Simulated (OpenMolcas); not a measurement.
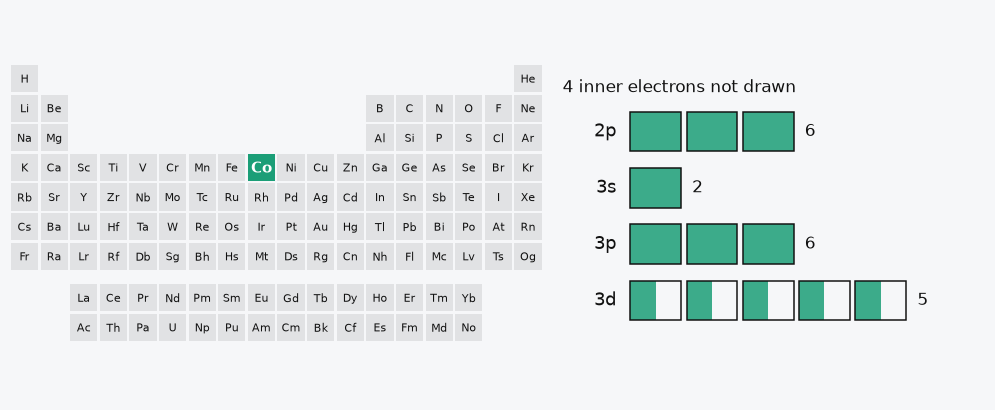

Left, the place of cobalt in the periodic table; right, the outer shells of the leading configuration of the lowest level: a box for each of the 2l + 1 orbitals, shaded by the share of the shell that is filled, with the electron count at the right.

Multiconfigurational calculation for Co⁴⁺ (part 1 of 2)

Co⁴⁺, among 6 point charges of −2.2 e at 1.99 Å, tetragonal octahedron (D4h), axial distortion 1.07, whose field is part of the energies. Computed at this level: state-averaged CASSCF, active space 5 electrons in the shell 3d, basis ANO-RCC-VDZP, DKH2 scalar Hamiltonian, spin-orbit coupling by RASSI with atomic mean-field integrals (OpenMolcas).

## Input file
```
&GATEWAY
Coord
1

Co 0.0 0.0 0.0
Basis=ANO-RCC-VDZP
Group=XYZ
NoMove
AngMom=0.0 0.0 0.0
AMFI
XField
3 Angstrom 0
1.990000 0.000000 0.000000 -2.200000
0.000000 1.990000 0.000000 -2.200000
0.000000 0.000000 2.129300 -2.200000
&SEWARD
&RASSCF
FileOrb=start.orb
Symmetry=1
Spin=6
nActEl=5 0 0
Inactive=3 6
Ras2=5 0
CIRoot=1 1 1
SDav=1
CIMx=300
Iter=120 100
PrWF=0.3
OrbListing=Nothing
MaxOrb=0
>>> COPY $Project.JobIph JOB001
&RASSCF
FileOrb=start.orb
Symmetry=1
Spin=4
nActEl=5 0 0
Inactive=3 6
Ras2=5 0
CIRoot=24 24 1
SDav=24
CIMx=300
Iter=120 100
PrWF=0.3
OrbListing=Nothing
MaxOrb=0
>>> COPY $Project.JobIph JOB002
&RASSCF
FileOrb=start.orb
Symmetry=1
Spin=2
nActEl=5 0 0
Inactive=3 6
Ras2=5 0
CIRoot=75 75 1
SDav=75
CIMx=300
Iter=120 100
PrWF=0.3
OrbListing=Nothing
MaxOrb=0
>>> COPY $Project.JobIph JOB003
&RASSI
NrOfJobIphs=3 1 24 75
1
1 2 3 4 5 6 7 8 9 10 11 12 13 14 15 16 17 18 19 20 21 22 23 24
1 2 3 4 5 6 7 8 9 10 11 12 13 14 15 16 17 18 19 20 21 22 23 24 25 26 27
28 29 30 31 32 33 34 35 36 37 38 39 40 41 42 43 44 45 46 47 48 49 50 51
52 53 54 55 56 57 58 59 60 61 62 63 64 65 66 67 68 69 70 71 72 73 74 75
IphNames
JOB001
JOB002
JOB003
EJob
SpinOrbit
DIPRint=1.0
SOCoupling=1000.0
Subsets=2
Property=9
'ANGMOM' 1 'ANGMOM' 2 'ANGMOM' 3 'MLTPL  1' 1 'MLTPL  1' 2 'MLTPL  1' 3
'AMFI' 1 'AMFI' 2 'AMFI' 3
SOProperty=3
'ANGMOM' 1 'ANGMOM' 2 'ANGMOM' 3
```

The file start.orb holds starting orbitals from an earlier step. A driver script formed the levels outside the program, from RASSI's spin-orbit matrix and the active-space energies, averaged over the components of each term or state.

Launched with:
```bash
OMP_NUM_THREADS=1 MOLCAS_MEM=1689 MOLCAS_PROJECT=a pymolcas a.inp > a.log  # once for each step of the input, in one work folder
```

## Log (extracts)
```
--- SEWARD ---
Basis set label: CO.ANO-RCC...5S4P2D1F.

      Electronic valence basis set:
      ------------------
      Associated Effective Charge  27.000000 au
      Associated Actual Charge     27.000000 au
      Nuclear Model: Point charge

      Shell  nPrim  nBasis  Cartesian Spherical Contaminant
         s      21       5        X
         p      15       4        X
         d      10       2                 X
         f       6       1                 X
                  Relativistic Douglas-Kroll-Hess integrals:
                    - DKH order of Hamiltonian: 2
                    - DKH order of Properties : 0
                  Atomic mean-field integrals
--- RASSCF ---
Wave function specifications:
      -----------------------------

      Number of closed shell electrons          18
      Number of electrons in active shells       5
      Max number of holes in RAS1 space          0
      Max nr of electrons in RAS3 space          0
      Number of inactive orbitals                9
      Number of active orbitals                  5
      Number of secondary orbitals              20
      Spin quantum number                      2.5
      State symmetry                             1
Orbital specifications:
      -----------------------

      Symmetry species                           1   2
                                                ag  au
      Frozen orbitals                            0   0
      Inactive orbitals                          3   6
      Active orbitals                            5   0
      RAS1 orbitals                              0   0
      RAS2 orbitals                              5   0
      RAS3 orbitals                              0   0
      Secondary orbitals                         7  13
      Deleted orbitals                           0   0
      Number of basis functions                 15  19
      Number of CSFs                             1
      Number of root(s) required                 1
      Iter CI   SX   CI       RASSCF       Energy    max ROT     max BLB   max BLB  Level Ln srch  Step   QN
          iter iter root      energy       change     param      element    value   shift minimum  type update
 Nr of preliminary CI iterations:   1
      Total energies have been shifted. Add                -1000.00 au
        1   1    6    1  -401.00522115    0.00E+00  -2.27E-01*   5  11 2 -7.22E-01*  0.00   0.00    SX    NO
        2   1    6    1  -401.74121062   -7.36E-01*  2.67E-02    6  12 2  3.24E-01*  0.29   0.00    SX    NO
        3   1    6    1  -401.76846066   -2.73E-02* -1.80E-02    8  15 1  3.67E-02*  0.18   0.00    SX    NO
        4   1    6    1  -401.77069664   -2.24E-03*  5.75E-03    6  12 2  2.78E-02*  0.23   0.00    SX    NO
        5   1    6    1  -401.77103702   -3.40E-04*  1.80E-03    4  10 2 -9.07E-03*  0.21   0.72    QN   YES
        6   1    5    1  -401.77109903   -6.20E-05*  8.15E-05    6  12 2  1.57E-04*  0.21   1.01    QN   YES
        7   1    4    1  -401.77109906   -2.91E-08*  4.35E-05    6  12 2  3.50E-05   0.21   1.05    QN   YES
        8   1    4    1  -401.77109906   -1.20E-09   1.37E-05    6  10 1  1.00E-05   0.21   0.73    QN   YES
      Convergence after  8 iterations
        9   1    4    1  -401.77109906   -2.00E-10   1.37E-05    5  11 2 -1.72E-07   0.21   0.73    QN   YES
      Natural orbitals and occupation numbers for root  1
      sym 1:   1.000000   1.000000   1.000000   1.000000   1.000000
::    RASSCF root number  1 Total energy:  -1401.77109906
--- RASSCF ---
Wave function specifications:
      -----------------------------

      Number of closed shell electrons          18
      Number of electrons in active shells       5
      Max number of holes in RAS1 space          0
      Max nr of electrons in RAS3 space          0
      Number of inactive orbitals                9
      Number of active orbitals                  5
      Number of secondary orbitals              20
      Spin quantum number                      1.5
      State symmetry                             1
Orbital specifications:
      -----------------------

      Symmetry species                           1   2
                                                ag  au
      Frozen orbitals                            0   0
      Inactive orbitals                          3   6
      Active orbitals                            5   0
      RAS1 orbitals                              0   0
      RAS2 orbitals                              5   0
      RAS3 orbitals                              0   0
      Secondary orbitals                         7  13
      Deleted orbitals                           0   0
      Number of basis functions                 15  19
      Number of CSFs                            24
      Number of root(s) required                24
      Iter CI   SX   CI       RASSCF       Energy    max ROT     max BLB   max BLB  Level Ln srch  Step   QN
          iter iter root      energy       change     param      element    value   shift minimum  type update
 Nr of preliminary CI iterations:   1
      Total energies have been shifted. Add                -1000.00 au
        1   1    5    0  -401.52570625    0.00E+00   1.28E-02    4  11 1 -2.53E-02*  0.21   0.00    SX    NO
        2   1    6    0  -401.52693093   -1.22E-03*  2.76E-03    5  10 2 -1.85E-02*  0.18   0.00    SX    NO
        3   1    5    0  -401.52704515   -1.14E-04*  1.53E-03    5  10 2  4.70E-03*  0.19   0.00    SX    NO
        4   1    5    0  -401.52706245   -1.73E-05* -5.64E-04    5  10 2 -2.38E-03*  0.19   0.00    SX    NO
        5   1    5    0  -401.52706529   -2.84E-06* -1.72E-04    5  10 2  9.06E-04*  0.19   0.71    QN   YES
        6   1    3    0  -401.52706587   -5.75E-07*  1.94E-06    5  10 2 -6.74E-06   0.19   1.00    QN   YES
        7   1    3    0  -401.52706587   -5.16E-11   8.38E-07    4  12 2 -1.36E-06   0.19   1.14    QN   YES
      Convergence after  7 iterations
        8   1    3    0  -401.52706587   -1.36E-12   8.38E-07    6  10 1 -1.86E-07   0.19   1.14    QN   YES
      Natural orbitals and occupation numbers for root  1
      sym 1:   1.026753   0.996037   0.548503   0.978774   1.449933
      Natural orbitals and occupation numbers for root  2
      sym 1:   1.026753   1.449933   0.548503   0.978774   0.996037
      Natural orbitals and occupation numbers for root  3
      sym 1:   1.518716   1.000000   1.000000   1.000000   0.481284
::    RASSCF root number  1 Total energy:  -1401.58105537
::    RASSCF root number  2 Total energy:  -1401.58105537
::    RASSCF root number  3 Total energy:  -1401.58094632
::    RASSCF root number  4 Total energy:  -1401.57931049
::    RASSCF root number  5 Total energy:  -1401.57931049
::    RASSCF root number  6 Total energy:  -1401.57879303
::    RASSCF root number  7 Total energy:  -1401.57872097
::    RASSCF root number  8 Total energy:  -1401.57853861
::    RASSCF root number  9 Total energy:  -1401.57787375
::    RASSCF root number 10 Total energy:  -1401.54746164
::    RASSCF root number 11 Total energy:  -1401.54746164
::    RASSCF root number 12 Total energy:  -1401.54523632
::    RASSCF root number 13 Total energy:  -1401.53253848
::    RASSCF root number 14 Total energy:  -1401.53242667
::    RASSCF root number 15 Total energy:  -1401.53198812
::    RASSCF root number 16 Total energy:  -1401.53198812
::    RASSCF root number 17 Total energy:  -1401.53092919
::    RASSCF root number 18 Total energy:  -1401.44944538
::    RASSCF root number 19 Total energy:  -1401.44921904
::    RASSCF root number 20 Total energy:  -1401.44921904
::    RASSCF root number 21 Total energy:  -1401.44833901
::    RASSCF root number 22 Total energy:  -1401.44598120
::    RASSCF root number 23 Total energy:  -1401.44598120
::    RASSCF root number 24 Total energy:  -1401.44576136
--- RASSCF ---
Wave function specifications:
      -----------------------------

      Number of closed shell electrons          18
      Number of electrons in active shells       5
      Max number of holes in RAS1 space          0
      Max nr of electrons in RAS3 space          0
      Number of inactive orbitals                9
      Number of active orbitals                  5
      Number of secondary orbitals              20
      Spin quantum number                      0.5
      State symmetry                             1
Orbital specifications:
      -----------------------

      Symmetry species                           1   2
                                                ag  au
      Frozen orbitals                            0   0
      Inactive orbitals                          3   6
      Active orbitals                            5   0
      RAS1 orbitals                              0   0
      RAS2 orbitals                              5   0
      RAS3 orbitals                              0   0
      Secondary orbitals                         7  13
      Deleted orbitals                           0   0
      Number of basis functions                 15  19
      Number of CSFs                            75
      Number of root(s) required                75
      Iter CI   SX   CI       RASSCF       Energy    max ROT     max BLB   max BLB  Level Ln srch  Step   QN
          iter iter root      energy       change     param      element    value   shift minimum  type update
 Nr of preliminary CI iterations:   1
      Total energies have been shifted. Add                -1000.00 au
        1   1    5    0  -401.38146797    0.00E+00  -7.15E-03    6  13 1 -1.52E-02*  0.19   0.00    SX    NO
        2   1    5    0  -401.38191452   -4.47E-04* -1.65E-03    6  11 2 -1.14E-02*  0.17   0.00    SX    NO
        3   1    5    0  -401.38195837   -4.39E-05* -8.91E-04    6  11 2  3.03E-03*  0.18   0.00    SX    NO
        4   1    5    0  -401.38196531   -6.94E-06* -3.43E-04    6  11 2 -1.54E-03*  0.17   0.00    SX    NO
        5   1    4    0  -401.38196650   -1.19E-06* -1.05E-04    6  11 2  6.03E-04*  0.18   0.70    QN   YES
        6   1    3    0  -401.38196676   -2.54E-07*  6.86E-07    5  10 2 -4.16E-06   0.17   1.00    QN   YES
        7   1    2    0  -401.38196676   -1.64E-11  -1.10E-07    4  12 2 -7.73E-07   0.17   1.22    QN   YES
      Convergence after  7 iterations
        8   1    2    0  -401.38196676    3.64E-12  -1.10E-07    6  10 1 -1.34E-08   0.17   1.22    QN   YES
      Natural orbitals and occupation numbers for root  1
      sym 1:   0.673352   1.291537   1.291537   1.063032   0.680543
      Natural orbitals and occupation numbers for root  2
      sym 1:   0.789807   1.237832   1.107413   0.643939   1.221008
      Natural orbitals and occupation numbers for root  3
      sym 1:   0.643939   1.237832   1.221008   0.789807   1.107413
::    RASSCF root number  1 Total energy:  -1401.49999545
::    RASSCF root number  2 Total energy:  -1401.49943773
::    RASSCF root number  3 Total energy:  -1401.49943773
::    RASSCF root number  4 Total energy:  -1401.49865704
::    RASSCF root number  5 Total energy:  -1401.49813597
::    RASSCF root number  6 Total energy:  -1401.49792231
::    RASSCF root number  7 Total energy:  -1401.49792231
::    RASSCF root number  8 Total energy:  -1401.49776688
::    RASSCF root number  9 Total energy:  -1401.49763848
::    RASSCF root number 10 Total energy:  -1401.49763848
::    RASSCF root number 11 Total energy:  -1401.49748360
::    RASSCF root number 12 Total energy:  -1401.49734147
::    RASSCF root number 13 Total energy:  -1401.49642266
::    RASSCF root number 14 Total energy:  -1401.46784114
::    RASSCF root number 15 Total energy:  -1401.46560507
::    RASSCF root number 16 Total energy:  -1401.46560507
::    RASSCF root number 17 Total energy:  -1401.46132636
::    RASSCF root number 18 Total energy:  -1401.46097201
::    RASSCF root number 19 Total energy:  -1401.45430015
::    RASSCF root number 20 Total energy:  -1401.45430015
::    RASSCF root number 21 Total energy:  -1401.45402296
::    RASSCF root number 22 Total energy:  -1401.45247149
::    RASSCF root number 23 Total energy:  -1401.45073624
::    RASSCF root number 24 Total energy:  -1401.45073624
::    RASSCF root number 25 Total energy:  -1401.44717989
::    RASSCF root number 26 Total energy:  -1401.43680863
::    RASSCF root number 27 Total energy:  -1401.43675370
::    RASSCF root number 28 Total energy:  -1401.43675370
::    RASSCF root number 29 Total energy:  -1401.43495496
::    RASSCF root number 30 Total energy:  -1401.43384550
```

(Continued in part 2.) Outcome of the run: converged.

The OpenMolcas run behind this took 26 s (wall time) on one thread of Intel Xeon Platinum 8488C (Sapphire Rapids). The host was shared with other jobs.
